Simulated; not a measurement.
Single-point calculation, with input and output: HgSe

- system: HgSe (2 atoms in the cell)
- method: DFT, PBE, plane waves, PAW, no spin polarisation

The structure derives from an entry of the Crystallography Open Database.

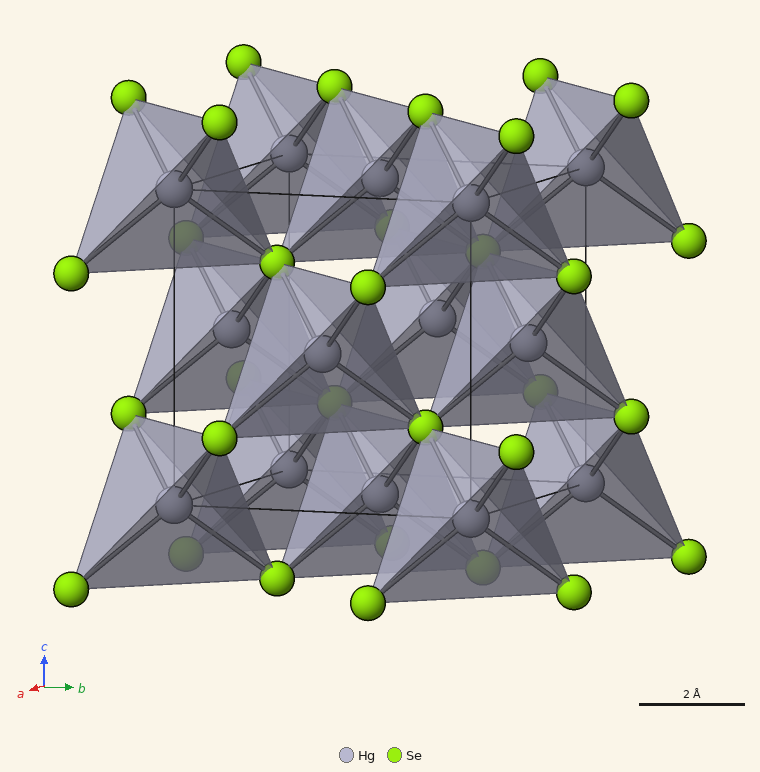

Fig. 1: The structure (polyhedral view of the cell 4 times as large as that of the calculation, set on its symmetry axes, seen slightly off an axis; polyhedra are completed across the faces of the cell).

Input:
```yaml
crystal:
  lattice:
    - [0.0, 3.0359996146, 3.0359996146]
    - [3.0359996146, 0.0, 3.0359996146]
    - [3.0359996146, 3.0359996146, 0.0]
  atoms:
    - { symbol: Hg, position: [0.0, 0.0, 0.0] }
    - { symbol: Se, position: [0.75, 0.75, 0.75] }
  symmetry: { detect: false }
basis:
  ecutwfc: "400 eV"
  ecutrho_ratio: 4
  precision: f64
kpoints:
  mp_grid: { grid: [10, 10, 10] }
hamiltonian:
  xc: pbe
scf:
  occupations: { method: gaussian, width: 0.05 }
  eigensolver: { kind: davidson }
output:
  forces: true
  stress: true
```

Launch command:
```bash
dft run input.yaml --threads 4 --pin off --max-ram 9216MiB --backend cpu --events-out ev --progress --plain --runs-dir out
```

Log:
```
Warning: basis.ecutwfc = 400 eV is below the records' recommended 420 eV, and the density's cutoff is lower with it unless basis.ecutrho_ratio is high enough to keep the records' density cutoff: compare with a run at a higher cutoff
Warning: basis.ecutrho_ratio = 4 (ecutrho = 1600 eV) is below the records' recommended 1680 eV
Engine: dft, x86_64-unknown-linux-gnu
Pseudopotentials: kind: paw
Pseudopotential: Hg, paw, valence charge 20, recommended cutoff 420 eV (normal), Hg.paw
Pseudopotential: Se, paw, valence charge 16, recommended cutoff 420 eV (normal), Se.paw
Functional definition: PBE
  parameter kappa = 0.804
  parameter beta = 0.06672455060314922
  exchange = pbe_x(kappa = kappa, mu = beta*pi^2/3)
  correlation = pbe_c(beta = beta)
Crystal: 2 atoms, lattice volume = 55.967 Å³
Basis set: ecut = 400 eV, 965 PW (Γ), exchange–correlation on 60×60×60 points (8 copies of the dense FFT grid, shifted against one another)
Bands: 22, of which v1, the nominal top of the filled ones, is band 18 counted from 1 (17 counted from 0)
Symmetry: 1 space group operations
k-points: 504 of 1000 (time reversal used)
Non-local potential: Hg, projectors of the file, l = 0: 3, l = 1: 2, l = 2: 2, l = 3: 1
Non-local potential: Se, projectors of the file, l = 0: 2, l = 1: 2, l = 2: 3, l = 3: 1
PAW form: soft (Blöchl's): semilocal exchange-correlation on the pseudo side does not see the compensation charge
PAW one-centre angular grid: Hg, 590 points (default); XC on 64 Gauss nodes
PAW one-centre angular grid: Se, 590 points (default); XC on 64 Gauss nodes
Initial density: superposition of atomic densities (neutral atoms: chi_scale 0, normalization atom), corrected by the library's trained network
Initial wavefunctions: pseudopotential atomic-orbital guess
Functional: x = pbe(κ = 0.804, μ = 0.2195149727645171), c = pbe(β = 0.06672455060314922)
SCF iter   1: F=—  HF=-19282.883718 eV  |F-HF|=—  |Δ(HF+E_count)|=         —  Δρ=1.28e-3  dr2=1.57e-3  ethr=1.77e-3  ⟨swp⟩=7.2  Hψ=46520  notcnv=0
preconditioner: auto → none  [insulator: Δε(μ)=0.471 eV  Ē_g=11.341 eV  σ=0.050 eV  W_gap=0.67  n_scr=14 (ndim 8)  ℏωp=21.1 eV  f_vac=0.192  D(μ)=0.06/eV (n_scr^D=0)  ε∞_Penn≈4.4]
iter 2 solved again at ethr=4.09e-7 eV; its pass at ethr=4.35e-6 eV (dr2=1.47e-4 eV) is discarded
SCF iter   2: F=—  HF=-19282.883744 eV  |F-HF|=—  |Δ(HF+E_count)|=   2.55e-5  Δρ=4.91e-4  dr2=1.48e-4  ethr=4.09e-7  ⟨swp⟩=2.9  Hψ=47990  notcnv=0  defer=10
SCF iter   3: F=—  HF=-19282.883797 eV  |F-HF|=—  |Δ(HF+E_count)|=   5.35e-5  Δρ=2.43e-4  dr2=3.21e-5  ethr=4.09e-7  ⟨swp⟩=3.0  Hψ=23693  notcnv=0
automatic band count: iteration 3 solves 21 bands in place of 22: the levels show a gap, and the empty bands left out lie too high to hold charge; the band table lists the bands solved (type scf.n_extra_bands for more)
SCF iter   4: F=—  HF=-19282.883834 eV  |F-HF|=—  |Δ(HF+E_count)|=   3.69e-5  Δρ=1.06e-4  dr2=7.79e-6  ethr=8.93e-8  ⟨swp⟩=3.0  Hψ=23687  notcnv=0
SCF iter   5: F=—  HF=-19282.883842 eV  |F-HF|=—  |Δ(HF+E_count)|=   7.57e-6  Δρ=2.33e-5  dr2=3.22e-7  ethr=2.16e-8  ⟨swp⟩=3.0  Hψ=24197  notcnv=0
SCF iter   6: F=-19282.883843 eV  HF=-19282.883843 eV  |F-HF|=4.80e-8  |Δ(HF+E_count)|=   8.78e-7  Δρ=5.85e-6  dr2=1.24e-8  ethr=8.95e-10  ⟨swp⟩=4.0  Hψ=28724  notcnv=0
SCF 1 converged in 6 iterations: F = -19282.883843 eV  dr2 = 1.24e-8
  Residual-converged pass: ⟨swp⟩=3.0  Hψ=21302  notcnv=0  max |occ|·‖R‖ = 6.7e-6 eV (tolerance 6.7e-6 eV)  dr2=1.24e-8  dr2_onsite=1.53e-9  max |Δocc| = 9.5e-11
  greatest PAW one-centre occupation: 1.000 electrons in one spin orbital (limit 2), on the Hg atom at site 0 (counted from 0), in its partial waves of l = 0
SCF converged after 6 iterations
Free energy (F): -19282.883843 eV
Harris-Foulkes:  -19282.883843 eV  (|F-HF|=4.80e-8)
Internal energy: -19282.883764 eV  (E = F + TS)
E sigma→0 (E₀):  -19282.883804 eV
Entropy (-TS):   -0.000078 eV (-0.039 meV/atom)
Fermi energy:    8.964679 eV
--- Per-component energies (eV) ---
  E_band       = -868.126157
  E_kinetic    = 722.472592
  E_local      = -5769.360439  (includes V_loc(G=0)·N_el)
  E_nonlocal   = -522.613180
  E_hartree    = 2641.789422
  E_xc         = -324.642080
  E_vxc        = -360.522543  (∫ρ·V_xc dr)
  E_paw        = -11855.642427  (= ΣΔE_a)
  E_vpaw       = -221.684980  (= ΣTr[D̂ρ^β])
  E_aug_tail   = 0.000455  (compensation charges beyond the density's cutoff)
  E_ewald      = -4174.888109
  E_smearing   = -0.000078  (= −TS)
  E_closure    = 0.000000  (closes the sum)
  Σ components = -19282.883843   (vs F -19282.883843, Δ=0.00e0)
--- Forces (eV/Å), atoms counted from 1 ---
  atom   1  Hg     0.00000001    -0.00000002    -0.00000007
  atom   2  Se    -0.00000008    -0.00000005     0.00000010
  max |Σ_I F_I| component: 6.79e-8 eV/Å
--- Stress (GPa, compression-positive) ---
        4.902700      -0.000000       0.000000
       -0.000000       4.902700       0.000000
        0.000000       0.000000       4.902700
  P = ⅓ Tr σ = 4.9027 GPa (49.027 kbar)
```

Results in brief:

```json
{"quantity": "outcome", "value": "converged"}
{"quantity": "space group (tolerance 0.01 Å)", "value": "F-43m (216)"}
{"quantity": "electrons treated", "value": "36"}
{"quantity": "free energy", "value": "−19282.8838 eV"}
{"quantity": "Fermi energy", "value": "8.965 eV"}
{"quantity": "pressure", "value": "4.90 GPa"}
{"quantity": "largest force (length of the vector)", "value": "under 0.001 eV/Å"}
{"quantity": "hardware", "value": "4 threads of AMD EPYC (Zen 3), 32 GiB of memory available, shared host"}
{"quantity": "wall time", "value": "12 s (CPU time 46 s)"}
{"quantity": "peak memory", "value": "0.63 GiB"}
```

Settings chosen away from the usual ones: basis.ecutwfc = "400 eV", scf.eigensolver.kind = "davidson", basis.precision = "f64", crystal.symmetry = {"detect": false}. Warnings of the run: the cutoff is below the recommended one. Spin–orbit coupling is left out, which matters for Hg.
